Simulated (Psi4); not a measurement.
# CH2Cl2 (dichloromethane): a chain of runs

We compute a structure relaxation (singlet CH2Cl2, wB97X-D/6-31+G*), then the energy (doublet [CH2Cl2]+, U-wB97X-D/6-31+G*), then a geometry optimisation (doublet [CH2Cl2]+, U-wB97X-D/6-31+G*), then a single-point energy (singlet CH2Cl2, wB97X-D/6-31+G*) of CH2Cl2. 

The calculation is run with Psi4 1.11.

**What was measured.**

From NIST CCCBDB, for the gas: dipole moment 1.6 D.

The results are compared with them further down.

## Step 1: The system as given

CH2Cl2 has 5 atoms, charge 0, and is taken as a singlet. SMILES: `ClCCl`. Geometry: a rough force-field guess. The run starts from this shape.

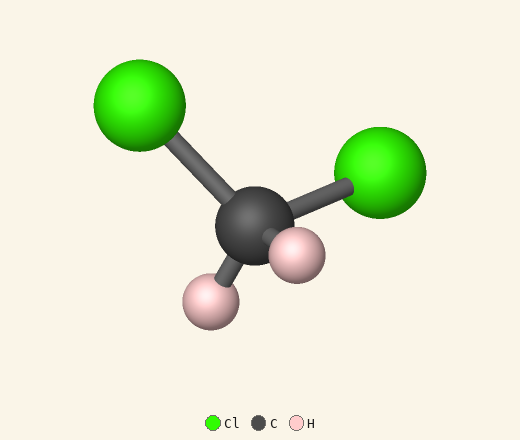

Viewed from a chosen angle; chlorine green, carbon dark grey, hydrogen pink.

## Step 2: A geometry optimisation at wB97X-D/6-31+G(d) (density fitting, Cartesian functions) (run 1)

calc.in

```
memory 1600 MB

molecule molecule1 {
  0 1
  Cl     1.677100    -0.386300     0.252100
  C     -0.115100    -0.092300     0.060600
  Cl    -0.483900     1.288100    -1.007900
  H     -0.484200    -0.977400    -0.374300
  H     -0.544100     0.094300     1.028100
  symmetry c1
}

set globals {
  basis 6-31+G*
}

e, wfn = opt("wb97x-d", return_wfn=True)
```

On the command line:

```
$ psi4 -i calc.in -o calc.out -n 1
```

calc.out:

```text
[...]
  Running in c1 symmetry.
[...]
  Nuclear repulsion =  132.130871437355239
[...]
  Multiplicity = 1
[...]
  Nalpha       = 21
  Nbeta        = 21
[...]
    Number of basis functions: 69
[...]
   @DF-RKS iter   1:  -959.62491841020756   -2.66244e-01   3.05179e-03 DIIS/ADIIS
[...]
   @DF-RKS iter   7:  -959.65232725847579   -1.36424e-12   3.54267e-09 DIIS
[...]
    Orbital Energies [Eh]
    ---------------------
    Doubly Occupied:
       1A   -101.732288     2A   -101.732250     3A    -10.429743
       4A     -9.603388     5A     -9.603347     6A     -7.352512
       7A     -7.352470     8A     -7.342252     9A     -7.342213
      10A     -7.341847    11A     -7.341808    12A     -1.014093
      13A     -0.933437    14A     -0.769946    15A     -0.595138
      16A     -0.556065    17A     -0.536828    18A     -0.419033
      19A     -0.416906    20A     -0.398996    21A     -0.394613
[...]
  @DF-RKS Final Energy:  -959.65232725847579
   => Energetics <=
    Nuclear Repulsion Energy =            133.7507128074753098
    One-Electron Energy =               -1589.1188412178203180
    Two-Electron Energy =                 541.2195485227973677
    DFT Exchange-Correlation Energy =     -45.5032205723896510
    Empirical Dispersion Energy =          -0.0005267985385879
    VV10 Nonlocal Energy =                  0.0000000000000000
    Total Energy =                       -959.6523272584757933
[...]
 Multipole Moments:
 ------------------------------------------------------------------------------------
     Multipole            Electronic (a.u.)      Nuclear  (a.u.)        Total (a.u.)
 ------------------------------------------------------------------------------------
 L = 1.  Multiply by 2.5417464519 to convert [e a0] to [Debye]
 Dipole X            :          1.5507278           -2.0783999           -0.5276721
 Dipole Y            :          1.2693230           -1.7005646           -0.4312416
 Dipole Z            :         -0.9647127            1.2924472            0.3277344
 Magnitude           :                                                    0.7561858
[...]
  -Total Gradient:
     Atom            X                  Y                   Z
    ------   -----------------  -----------------  -----------------
       1        0.000180756957     0.000132795431    -0.000095325325
       2        0.000212678854     0.000244926417    -0.000238814095
       3        0.000181258644     0.000122895777    -0.000074988972
       4        0.000181999288     0.000134227510    -0.000064665390
       5        0.000173871669     0.000125522551    -0.000102902555
[...]
    Final optimized geometry and variables:
    Molecular point group: c1
    Full point group: C1
    Geometry (in Angstrom), charge = 0, multiplicity = 1:
    CL           1.186658909432    -0.717123607282     0.553354511034
    C           -0.559696338687    -0.457802720611     0.347851559058
    CL          -0.937702228185     0.920773493248    -0.708102761481
    H           -0.984093112056    -1.353224859673    -0.099368623118
    H           -0.989834288901    -0.261906896028     1.326913111881
    Psi4 run time: 0:00:16.20
[...]
```

The script printed:

```text
Optimizer: Optimization complete!
```

Wall time 17 s (1 thread of Intel Xeon 6975P-C (Granite Rapids), shared host); peak memory 0.48 GiB.

The path in brief:

```csv
step,energy from the first frame kept (eV),largest force (eV/Å)
0,0.0000,1.6396
1,-0.0498,0.4101
2,-0.0527,0.2080
3,-0.0539,0.0504
4,-0.0540,0.0296
5,-0.0540,0.0207
```

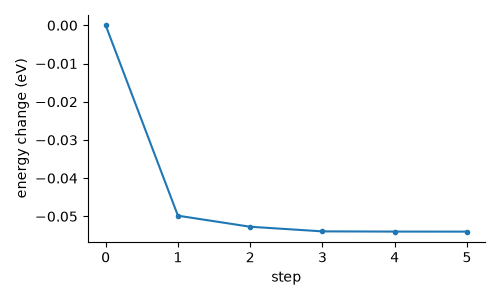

Energy along the run.

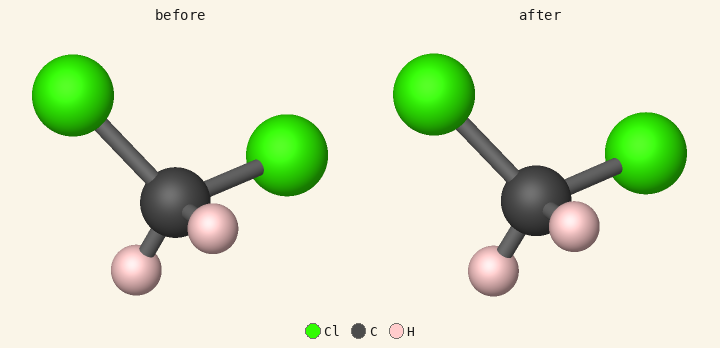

Before and after, at one scale.

After the run. Bond lengths: Cl1–C2 1.777 Å, C2–Cl3 1.777 Å, C2–H4 1.087 Å, C2–H5 1.087 Å. Angles: Cl1–C2–Cl3 113.0°, Cl1–C2–H4 108.1°, Cl1–C2–H5 108.1°, Cl3–C2–H4 108.1°, Cl3–C2–H5 108.1°, H4–C2–H5 111.4°.

## Step 3: The doublet cation: a single-point energy at U-wB97X-D/6-31+G(d) (density fitting, Cartesian functions) (run 2)

ch2cl2.xyz

```xyz
5
CH2Cl2
Cl     1.654863    -0.365294     0.255054
C     -0.091492    -0.105973     0.049551
Cl    -0.469498     1.272603    -1.006403
H     -0.515889    -1.001395    -0.397669
H     -0.521630     0.089923     1.028612
```

run.py

```python
import psi4

psi4.set_memory('1600 MB')
psi4.set_num_threads(1)
psi4.set_output_file('run.log', False)

with open('ch2cl2.xyz') as f:
    atoms = ''.join(f.readlines()[2:])
geom = psi4.geometry('1 2\n' + atoms + '')

psi4.set_options(dict(reference='uks'))

result, w = psi4.energy("wb97x-d/6-31+G*", molecule=geom, return_wfn=True)
print(f'wb97x-d/6-31+G* energy: {result:.10f} Eh')
```

On the command line:

```
$ python run.py
```

run.log:

```text
[...]
  Running in c1 symmetry.
[...]
  Nuclear repulsion =  133.750731431054248
[...]
  Multiplicity = 2
[...]
  Nalpha       = 21
  Nbeta        = 20
[...]
    Number of basis functions: 69
[...]
   @DF-UKS iter   1:  -959.21403404652096    1.94124e-01   2.35751e-03 ADIIS/DIIS
[...]
   @DF-UKS iter   8:  -959.23373047051314   -1.82109e-07   9.42651e-07 DIIS
[...]
   @S^2 Observed:                7.521407974E-01
[...]
    Orbital Energies [Eh]
    ---------------------
    Alpha Occupied:
       1A   -102.021282     2A   -102.021180     3A    -10.688249
       4A     -9.889326     5A     -9.889236     6A     -7.636485
       7A     -7.636398     8A     -7.635447     9A     -7.635347
      10A     -7.625335    11A     -7.625247    12A     -1.285258
      13A     -1.209595    14A     -1.035118    15A     -0.859599
      16A     -0.814689    17A     -0.797758    18A     -0.699513
      19A     -0.677579    20A     -0.673274    21A     -0.659201
    Alpha Virtual:
      22A     -0.188907    23A     -0.147438    24A     -0.100534
      25A     -0.062453    26A     -0.050248    27A     -0.045223
[...]
  @DF-UKS Final Energy:  -959.23373047051314
   => Energetics <=
    Nuclear Repulsion Energy =            133.7507314310542483
    One-Electron Energy =               -1577.6873393776622834
    Two-Electron Energy =                 530.0030146020758366
    DFT Exchange-Correlation Energy =     -45.2996103279624194
    Empirical Dispersion Energy =          -0.0005267980184640
    VV10 Nonlocal Energy =                  0.0000000000000000
    Total Energy =                       -959.2337304705131373
[...]
 Multipole Moments:
 ------------------------------------------------------------------------------------
     Multipole            Electronic (a.u.)      Nuclear  (a.u.)        Total (a.u.)
 ------------------------------------------------------------------------------------
 L = 1.  Multiply by 2.5417464519 to convert [e a0] to [Debye]
 Dipole X            :          1.4364476           -2.0783998           -0.6419522
 Dipole Y            :          1.1752220           -1.7005640           -0.5253420
 Dipole Z            :         -0.8931594            1.2924465            0.3992871
 Magnitude           :                                                    0.9206069
[...]
```

Standard output:

```text
wb97x-d/6-31+G* energy: -959.2337304705 Eh
```

Wall time 3.9 s (1 thread of Intel Xeon 6975P-C (Granite Rapids), shared host); peak memory 0.45 GiB.

## Step 4: The doublet cation: a geometry optimisation at U-wB97X-D/6-31+G(d) (density fitting, Cartesian functions) (run 3)

ch2cl2.in

```
memory 1600 mb

molecule {
  1 2
  Cl     1.654863    -0.365294     0.255054
  C     -0.091492    -0.105973     0.049551
  Cl    -0.469498     1.272603    -1.006403
  H     -0.515889    -1.001395    -0.397669
  H     -0.521630     0.089923     1.028612
  symmetry c1
}

set globals {
  reference uks
}

optimize('wb97x-d/6-31+G*')
print_variables()
```

On the command line:

```
$ psi4 -i ch2cl2.in -o ch2cl2.out -n 1
```

ch2cl2.out (excerpt; [...] marks lines left out):

```text
[...]
  Running in c1 symmetry.
[...]
  Nuclear repulsion =  133.750731431054248
[...]
  Multiplicity = 2
[...]
  Nalpha       = 21
  Nbeta        = 20
[...]
    Number of basis functions: 69
[...]
   @DF-UKS iter   1:  -959.21403404652096    1.94124e-01   2.35751e-03 DIIS/ADIIS
[...]
   @DF-UKS iter   7:  -959.23823640571777   -6.48015e-12   7.97782e-09 DIIS
[...]
   @S^2 Observed:                7.522915660E-01
[...]
  @DF-UKS Final Energy:  -959.23823640571777
   => Energetics <=
    Nuclear Repulsion Energy =            136.0696599128559114
    One-Electron Energy =               -1582.2721882432783786
    Two-Electron Energy =                 532.2805258430099684
    DFT Exchange-Correlation Energy =     -45.3157418455070697
    Empirical Dispersion Energy =          -0.0004920727982402
    VV10 Nonlocal Energy =                  0.0000000000000000
    Total Energy =                       -959.2382364057177710
[...]
 Multipole Moments:
 ------------------------------------------------------------------------------------
     Multipole            Electronic (a.u.)      Nuclear  (a.u.)        Total (a.u.)
 ------------------------------------------------------------------------------------
 L = 1.  Multiply by 2.5417464519 to convert [e a0] to [Debye]
 Dipole X            :          1.3905537           -2.0594285           -0.6688749
 Dipole Y            :          1.1376583           -1.6848768           -0.5472185
 Dipole Z            :         -0.8646867            1.2806255            0.4159388
 Magnitude           :                                                    0.9590865
[...]
  -Total Gradient:
     Atom            X                  Y                   Z
    ------   -----------------  -----------------  -----------------
       1        0.000120722636     0.000117678690    -0.000088249868
       2        0.000145214521     0.000116372116    -0.000093097434
       3        0.000143634433     0.000099848039    -0.000074697592
       4        0.000140546265     0.000104824554    -0.000100965679
       5        0.000140914782     0.000126704881    -0.000072612495
[...]
    Final optimized geometry and variables:
    Molecular point group: c1
    Full point group: C1
    Geometry (in Angstrom), charge = 1, multiplicity = 2:
    CL           1.172443628484    -0.723284680706     0.558041214724
    C           -0.496588543533    -0.406288110110     0.308778616344
[...]
```

The script printed:

```text
Optimizer: Optimization complete!
```

Wall time 26 s (1 thread of Intel Xeon 6975P-C (Granite Rapids), shared host); peak memory 0.48 GiB.

The path in brief:

```csv
step,energy from the first frame kept (eV),largest force (eV/Å)
0,0.0000,2.6527
1,-0.0819,1.2138
2,-0.1118,0.2398
3,-0.1212,0.0979
4,-0.1226,0.0204
5,-0.1226,0.0107
```

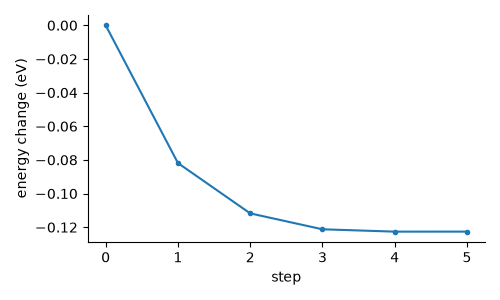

Energy along the run.

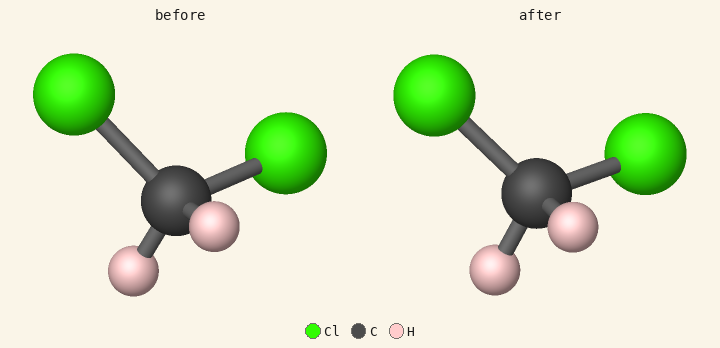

Before and after, at one scale.

After the run. Bond lengths: Cl1–C2 1.717 Å, C2–Cl3 1.717 Å, C2–H4 1.116 Å, C2–H5 1.116 Å. Angles: Cl1–C2–Cl3 118.7°, Cl1–C2–H4 108.7°, Cl1–C2–H5 108.7°, Cl3–C2–H4 108.7°, Cl3–C2–H5 108.7°, H4–C2–H5 101.8°.

## Step 5: The energy at wB97X-D/6-31+G(d) (density fitting, Cartesian functions) (run 4)

calc.py

```python
import psi4

psi4.set_memory('1600 MB')
psi4.set_num_threads(1)
psi4.core.set_output_file('output.dat', False)

m = psi4.geometry("""
0 1
Cl     1.640648    -0.371455     0.259741
C     -0.028384    -0.054459     0.010478
Cl    -0.476913     1.261101    -0.997695
H     -0.516447    -0.982567    -0.372600
H     -0.521958     0.070581     1.004014
symmetry c1
""")

psi4.set_options(dict(basis='6-31+G*'))

result = psi4.energy('wb97x-d')
print(f'wb97x-d energy: {result:.10f} Eh')
```

On the command line:

```
$ python calc.py
```

output.dat:

```text
[...]
  Running in c1 symmetry.
[...]
  Nuclear repulsion =  136.069663028979022
[...]
  Multiplicity = 1
[...]
  Nalpha       = 21
  Nbeta        = 21
[...]
    Number of basis functions: 69
[...]
   @DF-RKS iter   1:  -959.61790343117002   -7.92000e-02   3.18243e-03 DIIS/ADIIS
[...]
   @DF-RKS iter   7:  -959.64588667780026   -6.51648e-08   7.09473e-07 DIIS
[...]
    Orbital Energies [Eh]
    ---------------------
    Doubly Occupied:
       1A   -101.733431     2A   -101.733430     3A    -10.423784
       4A     -9.605518     5A     -9.605507     6A     -7.354584
       7A     -7.354570     8A     -7.344319     9A     -7.344318
      10A     -7.343839    11A     -7.343833    12A     -1.028910
      13A     -0.945288    14A     -0.759794    15A     -0.581240
      16A     -0.568291    17A     -0.549316    18A     -0.420718
      19A     -0.416642    20A     -0.405227    21A     -0.383993
[...]
  @DF-RKS Final Energy:  -959.64588667780026
   => Energetics <=
    Nuclear Repulsion Energy =            136.0696630289790221
    One-Electron Energy =               -1593.6575770235185701
    Two-Electron Energy =                 543.4640208847363283
    DFT Exchange-Correlation Energy =     -45.5215014950846211
    Empirical Dispersion Energy =          -0.0004920729124336
    VV10 Nonlocal Energy =                  0.0000000000000000
    Total Energy =                       -959.6458866778002630
[...]
 Multipole Moments:
 ------------------------------------------------------------------------------------
     Multipole            Electronic (a.u.)      Nuclear  (a.u.)        Total (a.u.)
 ------------------------------------------------------------------------------------
 L = 1.  Multiply by 2.5417464519 to convert [e a0] to [Debye]
 Dipole X            :          1.5842810           -2.0594296           -0.4751486
 Dipole Y            :          1.2961402           -1.6848765           -0.3887363
 Dipole Z            :         -0.9851614            1.2806258            0.2954643
 Magnitude           :                                                    0.6813085
[...]
```

The script printed:

```text
wb97x-d energy: -959.6458866778 Eh
```

Wall time 3 s (1 thread of Intel Xeon 6975P-C (Granite Rapids), shared host); peak memory 0.45 GiB.

## Step 6: Results

```
                                                               quantity          value
                        run 1, wB97X-D/6-31+G*: total energy at the end  -959.65233 Eh
                                  run 1, wB97X-D/6-31+G*: dipole moment         1.92 D
                                    run 1, wB97X-D/6-31+G*: HOMO energy      -10.74 eV
                                    run 1, wB97X-D/6-31+G*: LUMO energy        1.29 eV
                                  run 1, wB97X-D/6-31+G*: HOMO–LUMO gap       12.03 eV
                              run 1, wB97X-D/6-31+G*: dispersion energy   -1.38 kJ/mol
                                    doublet cation, run 2: total energy  -959.23373 Eh
              doublet cation, run 2: HOMO energy (highest over α and β)      -17.09 eV
               doublet cation, run 2: LUMO energy (lowest over α and β)      -12.07 eV
                               doublet cation, run 2: dispersion energy   -1.38 kJ/mol
                                            doublet cation, run 2: ⟨S²⟩          0.752
                         doublet cation, run 3: total energy at the end  -959.23824 Eh
              doublet cation, run 3: HOMO energy (highest over α and β)      -17.25 eV
               doublet cation, run 3: LUMO energy (lowest over α and β)      -11.76 eV
                               doublet cation, run 3: dispersion energy   -1.29 kJ/mol
                                            doublet cation, run 3: ⟨S²⟩          0.752
                                   run 4, wB97X-D/6-31+G*: total energy  -959.64589 Eh
                                  run 4, wB97X-D/6-31+G*: dipole moment         1.73 D
                                    run 4, wB97X-D/6-31+G*: HOMO energy      -10.45 eV
                                    run 4, wB97X-D/6-31+G*: LUMO energy        1.59 eV
                                  run 4, wB97X-D/6-31+G*: HOMO–LUMO gap       12.04 eV
                              run 4, wB97X-D/6-31+G*: dispersion energy   -1.29 kJ/mol
adiabatic ionisation energy (to the doublet cation, no zero-point term)      11.268 eV
```

**Reading.** The adiabatic ionisation energy (to the doublet cation, no zero-point term) is 11.27 eV (1087 kJ/mol). The optimisation (run 1, wB97X-D/6-31+G*) took 6 steps and changed the energy by -0.054 eV. At wB97X-D/6-31+G*: The measured dipole moment is 1.60 D (NIST CCCBDB); the computed value is 0.32 D (20 %) too high. The optimisation (doublet cation, run 3) took 6 steps and changed the energy by -0.123 eV.
